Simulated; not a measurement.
## TaC: field-gradient calculation

The run: field-gradient calculation of TaC (2 atoms in the cell). Method and program: DFT, PBEsol, all-electron PAW with datasets made for the crystal, scalar-relativistic, no spin polarisation.

The structure derives from an entry of the Crystallography Open Database. It belongs to a series of runs on one base structure; here: zz strain of +1 %, crystal datasets.

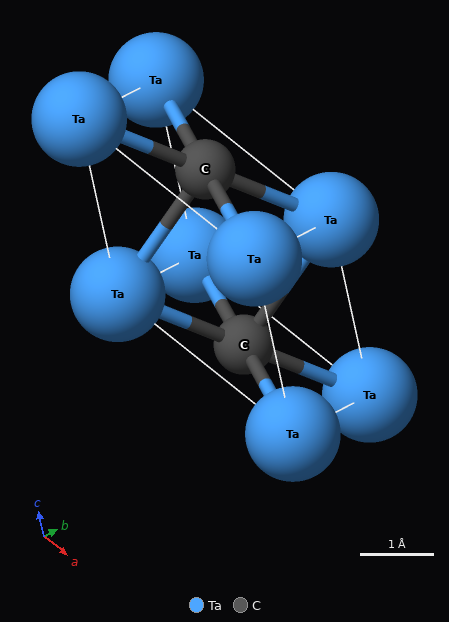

Figure 1. The structure (ball-and-stick view of the reduced cell, seen slightly off an axis). Near neighbours in the crystal (not all of them lie inside the picture): Ta has 6 C at 2.23 to 2.25 Å; C has 6 Ta at 2.23 to 2.25 Å.

## Input file
```yaml
crystal:
  lattice:
    - [0.0, 2.227, 2.24927]
    - [2.227, 0.0, 2.24927]
    - [2.227, 2.227, 0.0]
  atoms:
    - { symbol: Ta, position: [0.0, 0.0, 0.0] }
    - { symbol: C, position: [0.5, 0.5, 0.5] }
kpoints:
  mp_grid: { grid: [13, 13, 13] }
scf:
  occupations: { method: fermi_dirac, width: 0.08 }
hamiltonian:
  xc: pbesol
  pseudopotentials: { kind: all_electron, datasets: crystal }
output:
  forces: true
  stress: true
  eigenvalues: true
  efg: { contact_densities: true }
```

Run on 1 thread of Arm Neoverse V2, 24 GiB of memory available, shared host.

Command:
```bash
dft run input.yaml --threads 1 --pin off --max-ram 3072MiB --backend cpu --events-out ev --progress --plain --runs-dir out
```

## The program's output
```
hamiltonian.pseudopotentials.datasets: crystal makes datasets for this crystal and solves the spheres of its atoms anew in each pass: cutoff 460.0 eV, the density's 1840.0 eV; recipe 1a7625224f4a.33, for an error of 0.50 meV an atom under PBE, 1.0 meV for the cell; an energy difference from a run of another recipe may be off by several times the error for the cell, under r2SCAN by more, where some 0.1 meV an atom stays at smaller errors; C in spheres of 0.873 Å, 4 of its electrons in bands; Ta in spheres of 1.344 Å, 27 of its electrons in bands
band count auto-derived: 22 (N_el = 31.0; filled up to band 16; 20 by the electrons, moments and atoms)
Ta: output.efg is read without spin–orbit coupling, which moves field gradients at and beside such atoms by some per cent and up to a factor of two; PAW files take it under magnetization.noncollinear and magnetization.spin_orbit
Engine: dft, aarch64-unknown-linux-gnu
Pseudopotentials: kind: all_electron
Pseudopotential: Ta, paw, valence charge 27, recommended cutoff 460 eV (normal), crystal/all_electron/pbesol/scalar/gaussian/Ta, Koelling and Harmon's equation, gaussian nucleus
Pseudopotential: C, paw, valence charge 4, recommended cutoff 460 eV (normal), crystal/all_electron/pbesol/scalar/gaussian/C, Koelling and Harmon's equation, gaussian nucleus
Functional definition: PBEsol
  exchange = pbesol_x
  correlation = pbesol_c
Crystal: 2 atoms, lattice volume = 22.311 Å³
Basis set: ecut = 460 eV, 531 PW (Γ), exchange–correlation on 48×48×48 points (8 copies of the dense FFT grid, shifted against one another)
Bands: 22, of which v1, the nominal top of the filled ones, is band 16 counted from 1 (15 counted from 0)
Symmetry: 16 space group operations
Space group: I4/mmm (ITA 139), of the structure as read, at distance tolerance 2.8e-5 Å
k-points: 196 of 2197
Non-local potential: Ta, projectors of the file, l = 0: 2, l = 1: 2, l = 2: 1, l = 3: 2
Non-local potential: C, projectors of the file, l = 0: 1, l = 1: 1
PAW form: soft (Blöchl's): semilocal exchange-correlation on the pseudo side does not see the compensation charge
PAW one-centre angular grid: Ta, 590 points (default); XC on its mesh's 1815 points in the sphere
PAW one-centre angular grid: C, 110 points (default); XC on its mesh's 1925 points in the sphere
Initial density: superposition of atomic densities (neutral atoms: chi_scale 0, normalization atom)
Initial wavefunctions: pseudopotential atomic-orbital guess
Functional: x = pbesol(κ = 0.804, μ = 0.12345679012345678), c = pbesol(β = 0.046)
iter 1 solved again at ethr=4.01e-2 eV; its pass at ethr=1.00e-1 eV (dr2=1.24e1 eV) is discarded
SCF iter   1: F=—  HF=-425480.486270 eV  |F-HF|=—  |Δ(HF+E_count)|=         —  Δρ=1.93e-1  dr2=1.19e1  ethr=4.01e-2  ⟨swp⟩=2.0  Hψ=22103  notcnv=0
preconditioner: auto → Kerker (q_TF=auto, 2.882 Å⁻¹)  [metal: Δε(μ)=0.064 eV  Ē_g=24.238 eV  σ=0.080 eV  W_gap=0.20  n_scr=14 (ndim 8)  ℏωp=42.3 eV  f_vac=0.000  D(μ)=0.63/eV (n_scr^D=0)]
SCF iter   2: F=—  HF=-425477.965883 eV  |F-HF|=—  |Δ(HF+E_count)|=    2.52e0  Δρ=8.05e-2  dr2=2.12e0  ethr=3.85e-2  ⟨swp⟩=2.5  Hψ=8781  notcnv=0
iter 3 solved again at ethr=3.53e-4 eV; its pass at ethr=6.84e-3 eV (dr2=1.10e-1 eV) is discarded
SCF iter   3: F=—  HF=-425477.309874 eV  |F-HF|=—  |Δ(HF+E_count)|=   6.56e-1  Δρ=2.70e-2  dr2=1.10e-1  ethr=3.53e-4  ⟨swp⟩=2.0  Hψ=17199  notcnv=0  defer=6
SCF iter   4: F=—  HF=-425477.324880 eV  |F-HF|=—  |Δ(HF+E_count)|=   1.50e-2  Δρ=1.56e-2  dr2=2.86e-2  ethr=3.53e-4  ⟨swp⟩=3.1  Hψ=9170  notcnv=0  defer=3
SCF iter   5: F=—  HF=-425477.343914 eV  |F-HF|=—  |Δ(HF+E_count)|=   1.90e-2  Δρ=3.53e-3  dr2=1.32e-3  ethr=9.23e-5  ⟨swp⟩=3.0  Hψ=12162  notcnv=0
SCF iter   6: F=—  HF=-425477.342387 eV  |F-HF|=—  |Δ(HF+E_count)|=   1.53e-3  Δρ=1.00e-3  dr2=1.54e-4  ethr=4.24e-6  ⟨swp⟩=3.0  Hψ=10165  notcnv=0
SCF iter   7: F=—  HF=-425477.343406 eV  |F-HF|=—  |Δ(HF+E_count)|=   1.02e-3  Δρ=2.97e-4  dr2=1.39e-5  ethr=4.98e-7  ⟨swp⟩=3.0  Hψ=12550  notcnv=0
SCF iter   8: F=—  HF=-425477.343357 eV  |F-HF|=—  |Δ(HF+E_count)|=   4.85e-5  Δρ=7.80e-5  dr2=1.44e-6  ethr=4.50e-8  ⟨swp⟩=2.5  Hψ=7550  notcnv=0
SCF iter   9: F=—  HF=-425477.343358 eV  |F-HF|=—  |Δ(HF+E_count)|=   2.35e-7  Δρ=7.26e-6  dr2=1.03e-8  ethr=4.63e-9  ⟨swp⟩=3.0  Hψ=7985  notcnv=0
SCF iter  10: F=-425477.343358 eV  HF=-425477.343358 eV  |F-HF|=2.10e-9  |Δ(HF+E_count)|=   1.42e-8  Δρ=1.95e-6  dr2=1.12e-9  ethr=3.31e-11  ⟨swp⟩=3.0  Hψ=9234  notcnv=0
SCF 1 converged in 10 iterations: F = -425477.343358 eV  dr2 = 1.12e-9
  Residual-converged pass: ⟨swp⟩=2.0  Hψ=5529  notcnv=0  max |occ|·‖R‖ = 5.2e-6 eV (tolerance 5.3e-6 eV)  dr2=1.11e-9  dr2_onsite=3.79e-9  max |Δocc| = 1.4e-10
  greatest PAW one-centre occupation: 1.000 electrons in one spin orbital (limit 2), on the Ta atom at site 0 (counted from 0), in its partial waves of l = 3
```

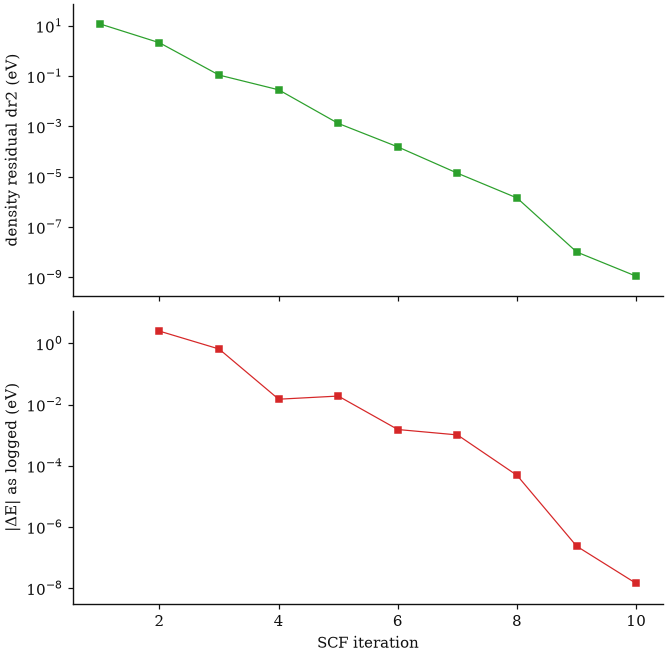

Figure 2. Convergence of the self-consistent field: density residual dr2 and size of the energy change against the SCF iteration. The residual falls at every step.

```
SCF converged after 10 iterations
Free energy (F): -425477.343358 eV
Harris-Foulkes:  -425477.343358 eV  (|F-HF|=2.10e-9)
Internal energy: -425477.332839 eV  (E = F + TS)
E sigma→0 (E₀):  -425477.338098 eV
Entropy (-TS):   -0.010519 eV (-5.260 meV/atom)
Past the cutoff: the bands carry plane waves up to 1.75 times it, of which those up to 1.5 times it add -0.000279 eV an atom, each by itself; the spheres take 0.000206 eV an atom off the energy for waves past 1.75 times it
By the cutoff:   a pressure is off by up to 0.008 GPa (1.2 times the spheres' own share and the shells' term, over an atom's volume, and 0.004 GPa: a bound that held against runs at twice the plane waves)
Past the cutoffs: a stress includes 0.0035 GPa for waves and charges beyond them, in addition to the slope of what the spheres take
In the spheres:  the bands' charges fall short by 6.1e-7 e at most (sound up to 1e-3)
Fermi energy:    24.737658 eV
--- Per-component energies (eV) ---
  E_band       = 75.892079
  E_kinetic    = 362.508048
  E_local      = -4021.961991  (includes V_loc(G=0)·N_el)
  E_nonlocal   = -2524.174988
  E_hartree    = 2097.326688
  E_xc         = -137.030916
  E_vxc        = -179.073611  (∫ρ·V_xc dr)
  E_paw        = -433840.578594  (= ΣΔE_a)
  E_vpaw       = -16224.979212  (= ΣTr[D̂ρ^β])
  E_ewald      = -5882.338976
  E_smearing   = -0.010519  (= −TS)
  E_closure    = 18468.917892  (closes the sum)
  Σ components = -425477.343358   (vs F -425477.343358, Δ=0.00e0)
  The terms above E_closure are by the made datasets' own strengths, without shells solved beside the bands.
--- Forces (eV/Å), atoms counted from 1 ---
  atom   1  Ta    -0.00000000     0.00000000     0.00000000
  atom   2  C      0.00000000     0.00000000     0.00000000
  max |Σ_I F_I| component: 2.37e-30 eV/Å
--- Stress (GPa, compression-positive) ---
       -4.386523       0.000000       0.000000
        0.000000      -4.386523       0.000000
        0.000000       0.000000     -10.721690
  P = ⅓ Tr σ = -6.4982 GPa (-64.982 kbar)
--- PAW observables at the nuclei: V_zz in 10²¹ V/m², potentials from the cell's mean, atoms counted from 1 ---
  atom   1  Ta V_zz =    +4.625248   η = 0.0000   by run symmetry: allowed
            electrostatic potential = -14497.242398 V   contact ρ = 8140157.414824 e/Å³
  atom   2  C  V_zz =    +0.177754   η = 0.0000   by run symmetry: allowed
            electrostatic potential = -429.424337 V   contact ρ = 861.464828 e/Å³
--- Band table (eV; the first three rows and the last of 196) ---
  k-point 0: bands = ["-43.9856", "-10.2674", "-10.2586", "-10.2586", "4.2144", "4.2159", "4.2190", "4.2190", "4.2631", "4.2636", "4.2636", "10.0260", "23.3132", "23.4290", "23.4290", "24.2531", "24.3062", "24.3062", "25.2900", "25.4263", "31.1966"]
  k-point 1: bands = ["-43.9830", "-10.3043", "-10.2687", "-10.2626", "4.2149", "4.2173", "4.2195", "4.2207", "4.2613", "4.2616", "4.2636", "10.1914", "22.5898", "22.9461", "23.0229", "23.8676", "23.9061", "24.7360", "26.4287", "26.5587", "31.5210"]
  k-point 2: bands = ["-43.9759", "-10.4197", "-10.2818", "-10.2735", "4.2138", "4.2215", "4.2232", "4.2252", "4.2561", "4.2564", "4.2638", "10.6687", "21.2798", "21.8564", "21.9140", "24.2250", "24.2593", "25.1929", "28.1197", "28.2682", "32.3066"]
  k-point 195: bands = ["-43.9273", "-10.8745", "-10.5146", "-10.4893", "4.2287", "4.2359", "4.2376", "4.2402", "4.2418", "4.2434", "4.2483", "12.2106", "20.0199", "20.1147", "22.6734", "23.0645", "27.8272", "28.6809", "28.7796", "31.3951", "33.0245"]
```

## Key numbers

- outcome: converged
- space group (tolerance 0.01 Å): I4/mmm (139)
- electrons in bands (core shells apart): 31
- free energy: −425477.3434 eV
- Fermi energy: 24.738 eV
- pressure: −6.50 GPa
- field gradient V_zz (10²¹ V/m²): Ta 4.63, C 0.18
- largest force (length of the vector): under 0.001 eV/Å
- wall time: 27 s
- peak memory: 0.76 GiB

## Remarks

The program warns: the field gradients leave out spin–orbit coupling. Spin–orbit coupling is left out, which matters for Ta.
